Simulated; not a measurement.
# Relaxation around a Cs vacancy in CsGeCl₃

A Cs vacancy in CsGeCl₃, a crystal with space group R3m: neutral, in a supercell of 39 atoms whose total spin moment was set to 1 μB. The atoms were relaxed with PBEsol.

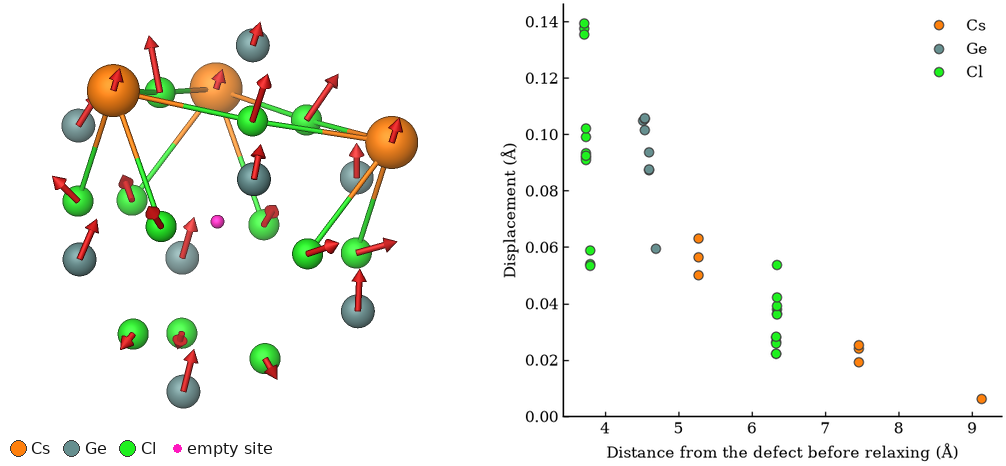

Left: the surroundings of the defect before relaxing, with arrows 11 times as long as the displacements. Right: how far each atom moves.

The nearest neighbours of the empty site are twelve Cl. Their distance from it grows from 3.74 to 3.83 Å on average. The largest displacement is 0.14 Å; beyond 5.3 Å, half the shortest distance between a defect and its periodic image, no atom moves by more than 0.06 Å.

The run (relaxation of atoms, PBEsol, spin-polarised, Cs7Ge8Cl24, 39 atoms, k-mesh 1×1×1, cutoff 420 eV) took 79 s on 4 threads of Arm Neoverse V2, shared host.
